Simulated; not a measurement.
**Ga: under pressure**

The task, for Ga: put it under pressure.

Method: DFT LDA, scalar-relativistic, plane waves, PAW.

2 further runs of the same task are left out: 2 set aside as unsound or not needed. Runs told in other sessions of the task aren't counted.

## 1. Starting point

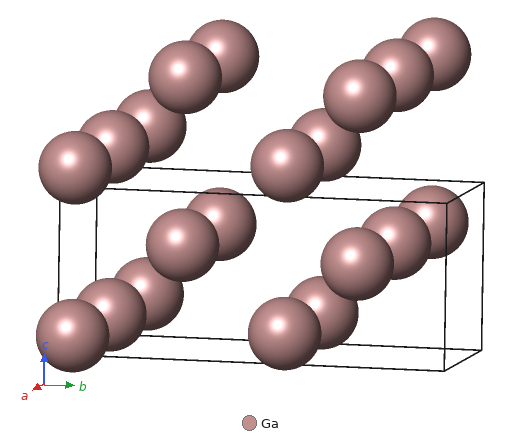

The starting structure, seen slightly off an axis (gallium pink). 2×1×2 cells are drawn. The cell drawn here is the conventional one.

As a file:

```
CELL_PARAMETERS angstrom
1.35427 -3.90654 -0.01634
1.35427 3.90654 -0.01634
-0.15425 0.00000 3.27901
ATOMIC_POSITIONS crystal
Ga 0.86632 0.13368 0.25000
Ga 0.13368 0.86632 0.75000
```

It is the result of an earlier relaxation at this level (volume 17.34 Å³/atom; gap on the mesh: none (metal)).

## 2. Relaxing at 3 GPa

At a set pressure the run lowers the enthalpy E + PV, so the energy alone may rise along the way.

Input file input.yaml:

```yaml
crystal:
  lattice:
    - [1.3542735557, -3.9065382138, -0.0163361335]
    - [1.3542735557, 3.9065382138, -0.0163361335]
    - [-0.1542549587, 0.0, 3.2790070094]
  atoms:
    - { symbol: Ga, position: [0.8663199157, 0.1336800843, 0.25] }
    - { symbol: Ga, position: [0.1336800843, 0.8663199157, 0.75] }
basis:
  ecutwfc: 420
kpoints:
  mp_grid: { grid: [16, 16, 12] }
hamiltonian:
  xc: lda
scf:
  occupations: { method: fermi_dirac, width: 0.15 }
output:
  forces: true
  stress: true
  eigenvalues: true
relax:
  adjacent_minimum: "off"
  f_tol: 0.001
  max_steps: 60
  cell: { stress_tol: 0.02, p_target: 3.0 }
```

Command:

```bash
> dft run input.yaml --threads 1 --pin off --max-ram 3072MiB --backend cpu --events-out ev --progress --plain --runs-dir out
```

What it wrote:

```text
Warning: RAYON_NUM_THREADS=1 ignored (pool sized by the plan → 1); use --threads N
Engine: dft, aarch64-unknown-linux-gnu
Pseudopotentials: kind: paw
Pseudopotential: Ga, paw, valence charge 13, recommended cutoff 420 eV (normal), Ga.paw
Functional definition: SPW92
  exchange = slater_x
  correlation = pw_c
Crystal: 2 atoms, lattice volume = 34.676 Å³
Basis set: ecut = 420 eV, 677 PW (Γ)
Bands: 17, of which v1, the nominal top of the filled ones, is band 13 counted from 1 (12 counted from 0)
Symmetry: 4 space group operations
Space group: C2/c (ITA 15), of the structure as read, at distance tolerance 3.3e-5 Å
k-points: 826 of 3072
Non-local potential: Ga, projectors of the file, l = 0: 2, l = 1: 2, l = 2: 3, l = 3: 1
PAW form: soft (Blöchl's): semilocal exchange-correlation on the pseudo side does not see the compensation charge
PAW frozen core: Ga, regenerated for the run's functional, and the local potential with it (the file was generated under x = pbe(κ = 0.804, μ = 0.2195149727645171), c = pbe(β = 0.06672455060314922))
PAW one-centre angular grid: Ga, 590 points (default); XC on 64 Gauss nodes
Initial density: superposition of atomic densities (neutral atoms: chi_scale 0, normalization atom), corrected by the library's trained network
Initial wavefunctions: pseudopotential atomic-orbital guess
Functional: x = slater, c = lda
SCF iter   1: F=—  HF=-7413.941664 eV  |F-HF|=—  |Δ(HF+E_count)|=         —  Δρ=6.35e-3  dr2=5.06e-3  ethr=1.77e-3  ⟨swp⟩=5.0  Hψ=63586  notcnv=0
preconditioner: auto → Kerker (q_TF=auto, 2.600 Å⁻¹)  [metal: Δε(μ)=0.006 eV  Ē_g=17.580 eV  σ=0.150 eV  W_gap=0.01  n_scr=12 (ndim 8)  ℏωp=32.2 eV  f_vac=0.000  D(μ)=0.65/eV (n_scr^D=2)]
SCF iter   2: F=—  HF=-7413.939604 eV  |F-HF|=—  |Δ(HF+E_count)|=   2.06e-3  Δρ=3.48e-3  dr2=1.87e-3  ethr=1.95e-5  ⟨swp⟩=2.3  Hψ=29700  notcnv=0
SCF iter   3: F=—  HF=-7413.939202 eV  |F-HF|=—  |Δ(HF+E_count)|=   4.02e-4  Δρ=8.16e-4  dr2=1.36e-4  ethr=7.20e-6  ⟨swp⟩=1.0  Hψ=14053  notcnv=0
SCF iter   4: F=—  HF=-7413.939138 eV  |F-HF|=—  |Δ(HF+E_count)|=   6.44e-5  Δρ=3.60e-4  dr2=3.27e-5  ethr=5.23e-7  ⟨swp⟩=2.0  Hψ=22597  notcnv=0
SCF iter   5: F=—  HF=-7413.939136 eV  |F-HF|=—  |Δ(HF+E_count)|=   2.00e-6  Δρ=3.07e-4  dr2=1.25e-5  ethr=1.26e-7  ⟨swp⟩=2.0  Hψ=24843  notcnv=0
SCF iter   6: F=—  HF=-7413.939128 eV  |F-HF|=—  |Δ(HF+E_count)|=   8.04e-6  Δρ=1.60e-4  dr2=3.45e-6  ethr=4.83e-8  ⟨swp⟩=2.0  Hψ=22302  notcnv=0
SCF iter   7: F=—  HF=-7413.939126 eV  |F-HF|=—  |Δ(HF+E_count)|=   1.98e-6  Δρ=4.83e-5  dr2=3.49e-7  ethr=1.33e-8  ⟨swp⟩=2.0  Hψ=22302  notcnv=0
SCF iter   8: F=-7413.939125 eV  HF=-7413.939125 eV  |F-HF|=1.28e-8  |Δ(HF+E_count)|=   2.44e-7  Δρ=5.99e-6  dr2=5.69e-9  ethr=3.85e-10  ⟨swp⟩=5.7  Hψ=66308  notcnv=0
SCF 1 converged in 8 iterations: F = -7413.939125 eV  dr2 = 5.69e-9
relax step   1: F+E_penalty+E_count = -7413.93912527 eV  Δ(F+E_penalty+E_count) = +0.000e0 eV  max|allowed force component| = 8.889e-6 eV/Å  Δτ_max = 0.0000 Å  P = +0.000 GPa  Ω = 34.676 Å³  (8 SCF iters, dr2 threshold 1.00e-7 eV, accepted)
Crystal: 2 atoms, lattice volume = 33.224 Å³
Basis set: ecut = 420 eV, 651 PW (Γ)
Initial density: handed on by an earlier stage of this run
Initial wavefunctions: those handed on with the density
iter 1 solved again at ethr=3.45e-6 eV; its pass at ethr=3.10e-3 eV (dr2=8.97e-4 eV) is discarded
SCF iter   1: F=—  HF=-7413.925973 eV  |F-HF|=—  |Δ(HF+E_count)|=         —  Δρ=1.82e-3  dr2=9.31e-4  ethr=3.45e-6  ⟨swp⟩=2.1  Hψ=84080  notcnv=0
preconditioner: auto → Kerker (q_TF=auto, 2.619 Å⁻¹)  [metal: Δε(μ)=0.005 eV  Ē_g=17.790 eV  σ=0.150 eV  W_gap=0.01  n_scr=12 (ndim 8)  ℏωp=32.8 eV  f_vac=0.000  D(μ)=0.62/eV (n_scr^D=2)]
SCF iter   2: F=—  HF=-7413.925695 eV  |F-HF|=—  |Δ(HF+E_count)|=   2.77e-4  Δρ=1.03e-3  dr2=2.74e-4  ethr=3.45e-6  ⟨swp⟩=2.3  Hψ=24302  notcnv=0
SCF iter   3: F=—  HF=-7413.925611 eV  |F-HF|=—  |Δ(HF+E_count)|=   8.45e-5  Δρ=4.54e-4  dr2=6.12e-5  ethr=1.05e-6  ⟨swp⟩=2.0  Hψ=22299  notcnv=0
SCF iter   4: F=—  HF=-7413.925584 eV  |F-HF|=—  |Δ(HF+E_count)|=   2.68e-5  Δρ=1.31e-4  dr2=2.16e-6  ethr=2.35e-7  ⟨swp⟩=2.0  Hψ=24682  notcnv=0
SCF iter   5: F=-7413.925585 eV  HF=-7413.925585 eV  |F-HF|=1.72e-8  |Δ(HF+E_count)|=   1.03e-6  Δρ=1.25e-5  dr2=4.39e-8  ethr=7.69e-10  ⟨swp⟩=3.0  Hψ=62072  notcnv=0
SCF 2 converged in 5 iterations: F = -7413.925585 eV  dr2 = 4.39e-8
relax step   2: F+E_penalty+E_count = -7413.92558514 eV  Δ(F+E_penalty+E_count) = +1.354e-2 eV  max|allowed force component| = 3.165e-2 eV/Å  Δτ_max = 0.0020 Å  P = +3.139 GPa  Ω = 33.224 Å³  energy of the carried Pulay correction = +2.820e-4 eV  (5 SCF iters, dr2 threshold 2.00e-7 eV, accepted)
Crystal: 2 atoms, lattice volume = 33.294 Å³
Basis set: ecut = 420 eV, 655 PW (Γ)
iter 1 solved again at ethr=5.40e-8 eV; its pass at ethr=3.10e-3 eV (dr2=1.40e-5 eV) is discarded
SCF iter   1: F=—  HF=-7413.927082 eV  |F-HF|=—  |Δ(HF+E_count)|=         —  Δρ=2.08e-4  dr2=1.37e-5  ethr=5.40e-8  ⟨swp⟩=2.8  Hψ=80746  notcnv=0
preconditioner: auto → Kerker (q_TF=auto, 2.618 Å⁻¹)  [metal: Δε(μ)=0.005 eV  Ē_g=17.817 eV  σ=0.150 eV  W_gap=0.01  n_scr=12 (ndim 8)  ℏωp=32.8 eV  f_vac=0.000  D(μ)=0.62/eV (n_scr^D=2)]
SCF iter   2: F=—  HF=-7413.927079 eV  |F-HF|=—  |Δ(HF+E_count)|=   2.38e-6  Δρ=1.24e-4  dr2=6.10e-6  ethr=5.29e-8  ⟨swp⟩=1.0  Hψ=14042  notcnv=0
SCF iter   3: F=—  HF=-7413.927078 eV  |F-HF|=—  |Δ(HF+E_count)|=   1.35e-6  Δρ=3.25e-5  dr2=3.74e-7  ethr=2.35e-8  ⟨swp⟩=2.9  Hψ=25184  notcnv=0
SCF iter   4: F=-7413.927078 eV  HF=-7413.927078 eV  |F-HF|=4.37e-8  |Δ(HF+E_count)|=   3.60e-7  Δρ=1.97e-5  dr2=8.01e-8  ethr=7.69e-10  ⟨swp⟩=5.7  Hψ=67511  notcnv=0
SCF 3 converged in 4 iterations: F = -7413.927078 eV  dr2 = 8.01e-8
relax step   3: F+E_penalty+E_count = -7413.92707754 eV  Δ(F+E_penalty+E_count) = -1.492e-3 eV  max|allowed force component| = 5.319e-3 eV/Å  Δτ_max = 0.0026 Å  P = +2.968 GPa  Ω = 33.294 Å³  energy of the carried Pulay correction = +2.689e-4 eV  (4 SCF iters, dr2 threshold 2.00e-7 eV, accepted)
Crystal: 2 atoms, lattice volume = 33.285 Å³
Basis set: ecut = 420 eV, 659 PW (Γ)
iter 1 solved again at ethr=1.33e-8 eV; its pass at ethr=3.10e-3 eV (dr2=3.45e-6 eV) is discarded
SCF iter   1: F=—  HF=-7413.926963 eV  |F-HF|=—  |Δ(HF+E_count)|=         —  Δρ=9.66e-5  dr2=3.66e-6  ethr=1.33e-8  ⟨swp⟩=2.7  Hψ=80156  notcnv=0
preconditioner: auto → Kerker (q_TF=auto, 2.618 Å⁻¹)  [metal: Δε(μ)=0.004 eV  Ē_g=17.818 eV  σ=0.150 eV  W_gap=0.01  n_scr=12 (ndim 8)  ℏωp=32.8 eV  f_vac=0.000  D(μ)=0.62/eV (n_scr^D=2)]
SCF iter   2: F=—  HF=-7413.926962 eV  |F-HF|=—  |Δ(HF+E_count)|=   6.02e-7  Δρ=6.18e-5  dr2=1.71e-6  ethr=1.33e-8  ⟨swp⟩=1.0  Hψ=14042  notcnv=0
SCF iter   3: F=—  HF=-7413.926962 eV  |F-HF|=—  |Δ(HF+E_count)|=   4.08e-7  Δρ=2.01e-5  dr2=1.25e-7  ethr=6.58e-9  ⟨swp⟩=2.9  Hψ=25170  notcnv=0
SCF iter   4: F=-7413.926962 eV  HF=-7413.926962 eV  |F-HF|=3.81e-9  |Δ(HF+E_count)|=   1.31e-7  Δρ=8.36e-6  dr2=1.51e-8  ethr=1.54e-10  ⟨swp⟩=5.4  Hψ=61936  notcnv=0
SCF 4 converged in 4 iterations: F = -7413.926962 eV  dr2 = 1.51e-8
relax step   4: F+E_penalty+E_count = -7413.92696161 eV  Δ(F+E_penalty+E_count) = +1.159e-4 eV  max|allowed force component| = 2.819e-3 eV/Å  Δτ_max = 0.0010 Å  P = +2.988 GPa  Ω = 33.285 Å³  energy of the carried Pulay correction = +2.710e-4 eV  (4 SCF iters, dr2 threshold 4.01e-8 eV, accepted)
Crystal: 2 atoms, lattice volume = 33.281 Å³
iter 1 solved again at ethr=3.84e-9 eV; its pass at ethr=3.10e-3 eV (dr2=9.99e-7 eV) is discarded
SCF iter   1: F=—  HF=-7413.926886 eV  |F-HF|=—  |Δ(HF+E_count)|=         —  Δρ=5.77e-5  dr2=1.05e-6  ethr=3.84e-9  ⟨swp⟩=3.1  Hψ=82613  notcnv=0
preconditioner: auto → Kerker (q_TF=auto, 2.618 Å⁻¹)  [metal: Δε(μ)=0.007 eV  Ē_g=17.819 eV  σ=0.150 eV  W_gap=0.01  n_scr=12 (ndim 8)  ℏωp=32.8 eV  f_vac=0.000  D(μ)=0.62/eV (n_scr^D=2)]
SCF iter   2: F=—  HF=-7413.926886 eV  |F-HF|=—  |Δ(HF+E_count)|=   1.39e-7  Δρ=3.72e-5  dr2=4.41e-7  ethr=3.84e-9  ⟨swp⟩=1.0  Hψ=14042  notcnv=0
SCF iter   3: F=—  HF=-7413.926886 eV  |F-HF|=—  |Δ(HF+E_count)|=   7.63e-8  Δρ=4.98e-6  dr2=5.59e-9  ethr=2.54e-11  ⟨swp⟩=3.6  Hψ=64995  notcnv=0
SCF iter   4: F=-7413.926886 eV  HF=-7413.926886 eV  |F-HF|=1.46e-9  |Δ(HF+E_count)|=   3.86e-9  Δρ=2.71e-6  dr2=1.42e-9  ethr=2.15e-11  ⟨swp⟩=4.3  Hψ=50972  notcnv=0
SCF 5 converged in 4 iterations: F = -7413.926886 eV  dr2 = 1.42e-9
relax step   5: F+E_penalty+E_count = -7413.92688578 eV  Δ(F+E_penalty+E_count) = +7.583e-5 eV  max|allowed force component| = 1.116e-3 eV/Å  Δτ_max = 0.0001 Å  P = +2.998 GPa  Ω = 33.281 Å³  energy of the carried Pulay correction = +2.722e-4 eV  (4 SCF iters, dr2 threshold 6.60e-9 eV, accepted)
Crystal: 2 atoms, lattice volume = 33.278 Å³
iter 1 solved again at ethr=4.08e-9 eV; its pass at ethr=3.10e-3 eV (dr2=1.06e-6 eV) is discarded
SCF iter   1: F=—  HF=-7413.926834 eV  |F-HF|=—  |Δ(HF+E_count)|=         —  Δρ=5.65e-5  dr2=1.13e-6  ethr=4.08e-9  ⟨swp⟩=3.1  Hψ=82453  notcnv=0
preconditioner: auto → Kerker (q_TF=auto, 2.618 Å⁻¹)  [metal: Δε(μ)=0.003 eV  Ē_g=17.820 eV  σ=0.150 eV  W_gap=0.01  n_scr=12 (ndim 8)  ℏωp=32.8 eV  f_vac=0.000  D(μ)=0.62/eV (n_scr^D=2)]
SCF iter   2: F=—  HF=-7413.926834 eV  |F-HF|=—  |Δ(HF+E_count)|=   1.57e-7  Δρ=3.68e-5  dr2=4.88e-7  ethr=4.08e-9  ⟨swp⟩=1.0  Hψ=14042  notcnv=0
SCF iter   3: F=—  HF=-7413.926834 eV  |F-HF|=—  |Δ(HF+E_count)|=   1.04e-7  Δρ=3.67e-6  dr2=2.78e-9  ethr=1.88e-9  ⟨swp⟩=2.2  Hψ=18003  notcnv=0
SCF iter   4: F=—  HF=-7413.926834 eV  |F-HF|=—  |Δ(HF+E_count)|=  8.39e-10  Δρ=1.66e-6  dr2=5.50e-10  ethr=1.07e-11  ⟨swp⟩=2.0  Hψ=24760  notcnv=0
SCF iter   5: F=—  HF=-7413.926834 eV  |F-HF|=—  |Δ(HF+E_count)|=  7.03e-10  Δρ=5.95e-7  dr2=9.55e-11  ethr=2.12e-12  ⟨swp⟩=2.0  Hψ=24781  notcnv=0
SCF iter   6: F=-7413.926834 eV  HF=-7413.926834 eV  |F-HF|=9.09e-13  |Δ(HF+E_count)|=  1.09e-11  Δρ=1.81e-7  dr2=1.08e-11  ethr=1.00e-12  ⟨swp⟩=4.0  Hψ=49902  notcnv=0
SCF 6 converged in 6 iterations: F = -7413.926834 eV  dr2 = 1.08e-11
relax step   6: F+E_penalty+E_count = -7413.92683383 eV  Δ(F+E_penalty+E_count) = +5.194e-5 eV  max|allowed force component| = 3.839e-4 eV/Å  Δτ_max = 0.0002 Å  P = +3.003 GPa  Ω = 33.278 Å³  energy of the carried Pulay correction = +2.730e-4 eV  (6 SCF iters, dr2 threshold 7.78e-11 eV, accepted)
Initial wavefunctions: pseudopotential atomic-orbital guess (no wavefunctions were taken with the density)
iter 1 solved again at ethr=1.95e-7 eV; its pass at ethr=3.10e-3 eV (dr2=5.06e-5 eV) is discarded
SCF iter   1: F=—  HF=-7413.926562 eV  |F-HF|=—  |Δ(HF+E_count)|=         —  Δρ=4.01e-5  dr2=1.85e-7  ethr=1.95e-7  ⟨swp⟩=2.6  Hψ=94585  notcnv=0
SCF iter   2: F=—  HF=-7413.926563 eV  |F-HF|=—  |Δ(HF+E_count)|=   8.21e-7  Δρ=4.37e-5  dr2=2.96e-7  ethr=7.12e-10  ⟨swp⟩=2.0  Hψ=24417  notcnv=0
SCF iter   3: F=—  HF=-7413.926563 eV  |F-HF|=—  |Δ(HF+E_count)|=   2.89e-8  Δρ=1.29e-5  dr2=2.85e-8  ethr=7.12e-10  ⟨swp⟩=2.0  Hψ=22452  notcnv=0
SCF iter   4: F=—  HF=-7413.926563 eV  |F-HF|=—  |Δ(HF+E_count)|=   3.81e-8  Δρ=2.40e-6  dr2=1.68e-9  ethr=1.10e-10  ⟨swp⟩=2.0  Hψ=23805  notcnv=0
SCF iter   5: F=—  HF=-7413.926563 eV  |F-HF|=—  |Δ(HF+E_count)|=   2.40e-9  Δρ=4.98e-7  dr2=6.19e-11  ethr=6.46e-12  ⟨swp⟩=2.0  Hψ=24825  notcnv=0
SCF iter   6: F=—  HF=-7413.926563 eV  |F-HF|=—  |Δ(HF+E_count)|=  4.55e-12  Δρ=1.00e-7  dr2=4.00e-12  ethr=1.00e-12  ⟨swp⟩=1.0  Hψ=14042  notcnv=0
SCF iter   7: F=-7413.926563 eV  HF=-7413.926563 eV  |F-HF|=0.00e0  |Δ(HF+E_count)|=  1.82e-12  Δρ=2.19e-8  dr2=1.61e-13  ethr=1.00e-12  ⟨swp⟩=4.6  Hψ=51487  notcnv=0
SCF 7 converged in 7 iterations: F = -7413.926563 eV  dr2 = 1.61e-13
relax step   7: F+E_penalty+E_count = -7413.92656311 eV  Δ(F+E_penalty+E_count) = +2.707e-4 eV  max|allowed force component| = 3.551e-4 eV/Å  Δτ_max = 0.0000 Å  P = +3.002 GPa  Ω = 33.278 Å³  stress off target by 1.54e-2 GPa  SCF on the basis re-selected at this cell (its energy is not comparable with the rows above)  (7 SCF iters)
basis re-selected at this cell: Δ(F+E_penalty+E_count) = +2.707e-4 eV, ΔP = -0.000 GPa vs the last step (what re-selecting the basis moved, of the pressure what is left beyond the Pulay correction that the steps carried, after the strain that the cell walked since its last selection, with what the two solves' SCF thresholds leave and, on support functions, any second-order correction that the steps lacked; it is no measure of the basis error at this ecutwfc). This SCF's stress stands 1.54e-2 GPa from its target on what of the cell is left free (relax.cell.stress_tol is 2.00e-2 GPa) and its largest allowed force component is 3.55e-4 eV/Å (relax.f_tol is 1.00e-3 eV/Å): within both
SCF converged after 7 iterations
Free energy (F): -7413.926563 eV
Harris-Foulkes:  -7413.926563 eV  (|F-HF|=0.00e0)
Internal energy: -7413.880060 eV  (E = F + TS)
E sigma→0 (E₀):  -7413.903312 eV
Entropy (-TS):   -0.046503 eV (-23.251 meV/atom)
Fermi energy:    11.119915 eV
--- Per-component energies (eV) ---
  E_band       = -42.491929
  E_kinetic    = 233.723725
  E_local      = -3441.370721  (includes V_loc(G=0)·N_el)
  E_nonlocal   = 848.528354
  E_hartree    = 1626.808642
  E_xc         = -140.069527
  E_vxc        = -120.051316  (∫ρ·V_xc dr)
  E_paw        = -3819.301386  (= ΣΔE_a)
  E_vpaw       = -816.938996  (= ΣTr[D̂ρ^β])
  E_aug_tail   = -0.000260  (compensation charges beyond the density's cutoff)
  E_ewald      = -2725.655848
  E_core_change = 3.456960  (= ΣΔE_core)
  E_smearing   = -0.046503  (= −TS)
  E_closure    = 0.000000  (closes the sum)
  Σ components = -7413.926563   (vs F -7413.926563, Δ=0.00e0)
--- Forces (eV/Å), atoms counted from 1 ---
  atom   1  Ga     0.00000000    -0.00035511    -0.00000000
  atom   2  Ga    -0.00000000     0.00035511     0.00000000
  max |Σ_I F_I| component: 5.42e-20 eV/Å
--- Stress (GPa, compression-positive) ---
        3.015351       0.000000      -0.000896
        0.000000       2.993205      -0.000000
       -0.000896      -0.000000       2.998594
  P = ⅓ Tr σ = 3.0024 GPa (30.024 kbar)
--- Band table (eV; the first three rows and the last of 826) ---
  k-point 0: bands = ["-4.3110", "-4.3065", "-4.2462", "-4.2388", "-3.8820", "-3.8806", "-3.8274", "-3.8173", "-3.8040", "-3.6382", "-1.0258", "8.7782", "9.7829", "12.6494", "16.7423", "21.3903", "22.0989"]
  k-point 1: bands = ["-4.3215", "-4.2918", "-4.2393", "-4.2284", "-3.8986", "-3.8973", "-3.8125", "-3.8051", "-3.8032", "-3.6528", "-0.9226", "8.9015", "9.6022", "11.9423", "17.8938", "21.2758", "21.3740"]
  k-point 2: bands = ["-4.3340", "-4.2547", "-4.2419", "-4.1889", "-3.9292", "-3.9254", "-3.8182", "-3.7838", "-3.7784", "-3.6923", "-0.6118", "8.6864", "9.2676", "11.3462", "19.5421", "19.6720", "20.2110"]
  k-point 825: bands = ["-4.2413", "-4.2413", "-4.1704", "-4.1704", "-3.9055", "-3.9055", "-3.8558", "-3.8558", "-3.8172", "-3.8172", "4.7864", "4.7864", "6.2284", "6.2284", "22.5037", "22.5037", "24.0431"]
--- Relaxed structure (6 steps of the walk, 6 accepted, 1 SCFs on fresh bases) ---
  F+E_penalty+E_count = -7413.92656311 eV   max|allowed force component| = 3.551e-4 eV/Å   (the final SCF, on the basis selected at the relaxed cell)
  cell:  # Å, volume = 33.2776 Å³
    - [1.3360090227848846, -3.867954283432098, -0.02017862589246601]
    - [1.3360090227848846, 3.867954283432098, -0.02017862589246599]
    - [-0.1621626168027613, 9.895344925467275e-18, 3.222263622837921]
  atoms:
    - { symbol: Ga, position: [0.8664853072432709, 0.13351469275672898, 0.25000000000000006] }
    - { symbol: Ga, position: [0.1335146927567291, 0.8664853072432709, 0.7500000000000001] }
```

Wall time 3.5 min (1 thread of Arm Neoverse V1, shared host); peak memory 0.7 GiB.

The steps of the relaxation:

| step | energy from step 1 (eV/cell) | largest force component (eV/Å) | pressure (GPa) | volume (Å³) |
| --- | --- | --- | --- | --- |
| 1 | 0.0000 | 0.0000 | 0.00 | 34.68 |
| 2 | 0.0135 | 0.0316 | 3.14 | 33.22 |
| 3 | 0.0120 | 0.0053 | 2.97 | 33.29 |
| 4 | 0.0122 | 0.0028 | 2.99 | 33.29 |
| 5 | 0.0122 | 0.0011 | 3.00 | 33.28 |
| 6 | 0.0123 | 0.0004 | 3.00 | 33.28 |
| 7 | 0.0126 | 0.0004 | 3.00 | 33.28 |

Step 1 is the start. Step 7 repeats the geometry before it on a plane-wave basis chosen anew for that cell, so its energy need not be comparable with the rows above.

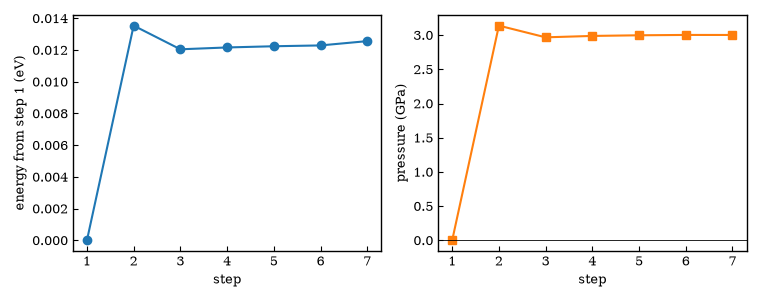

Energy and pressure along the relaxation.

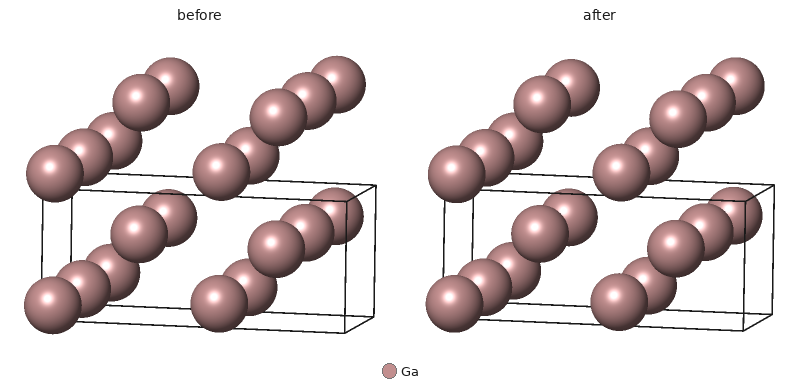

The structure before (left) and after (right) the relaxation, drawn at the same scale. The change is too small to see at this scale.

Lengths and angles in the start's conventional setting:

«Before» is this run's own start.

|  | before | after | change |
| --- | --- | --- | --- |
| a (Å) | 2.709 | 2.672 | -1.3 % |
| b (Å) | 7.813 | 7.736 | -1.0 % |
| c (Å) | 3.283 | 3.226 | -1.7 % |
| β (°) | 93.38 | 93.75 | +0.4 % |
| volume (Å³/atom) | 17.34 | 16.64 | -4.0 % |
| shortest distance (Å) | 2.657 | 2.621 | -1.3 % |
| space group (0.01 Å) | C2/c | C2/c | same |

Forces and stress were held to the start's 4 operations: a distortion of lower symmetry was not tested.

## 3. Phonons at Γ at 3 GPa

Input file input.yaml:

```yaml
crystal:
  lattice:
    - [1.3360090228, -3.8679542834, -0.0201786259]
    - [1.3360090228, 3.8679542834, -0.0201786259]
    - [-0.1621626168, 0.0, 3.2222636228]
  atoms:
    - { symbol: Ga, position: [0.8664853072, 0.1335146928, 0.25] }
    - { symbol: Ga, position: [0.1335146928, 0.8664853072, 0.75] }
basis:
  ecutwfc: 420
kpoints:
  mp_grid: { grid: [16, 16, 12] }
hamiltonian:
  xc: lda
scf:
  occupations: { method: fermi_dirac, width: 0.15 }
output:
  eigenvalues: true
phonons:
  method: dfpt
  eigenvectors: true
```

Command:

```bash
> dft run input.yaml --threads 1 --pin off --max-ram 3072MiB --backend cpu --events-out ev --progress --plain --runs-dir out
```

What it wrote (excerpt; [...] marks lines left out):

```text
Warning: RAYON_NUM_THREADS=1 ignored (pool sized by the plan → 1); use --threads N
zone centre: on kpoints.mp_grid the ground state, and the responses unless they are solved on pairs of k-points, stand on 826 of the mesh's 3072 k-points, reduced under 2 symmetry operations, with k and −k counted as one. Each operation leaves every solved displacement unchanged or reverses it
[...]
[... 1 set-up line as earlier in the session ...]
[...]
--- Phonons (Γ-DFPT): 3 representative perturbations + reference, on 826 of 3072 k-points (Σ response iterations 10) ---
  k mesh reduced under 2 symmetry operations, with k and −k counted as one. Each operation leaves every solved displacement unchanged or reverses it
  ASR residual: 6.370e-5 → 0.000e0 eV/Å²; symmetrization residual: 8.544e-7 eV/Å²
  ASR residual per site (eV/Å²): 6.37e-5 6.37e-5
  Γ frequencies (cm⁻¹): 0.00 0.00 0.00 51.97 136.44 212.31
  non-analytic LO–TO correction: not included (Born effective charges unavailable; polar crystals: no LO–TO splitting at Γ)
```

Wall time 3.6 min (1 thread of Arm Neoverse V1, shared host); peak memory 1.6 GiB.

The optical modes at Γ, the three translations left out (i: imaginary):

```tsv
cm⁻¹	modes
52	1
136	1
212	1
```

(Continued in part 2 of 4.)
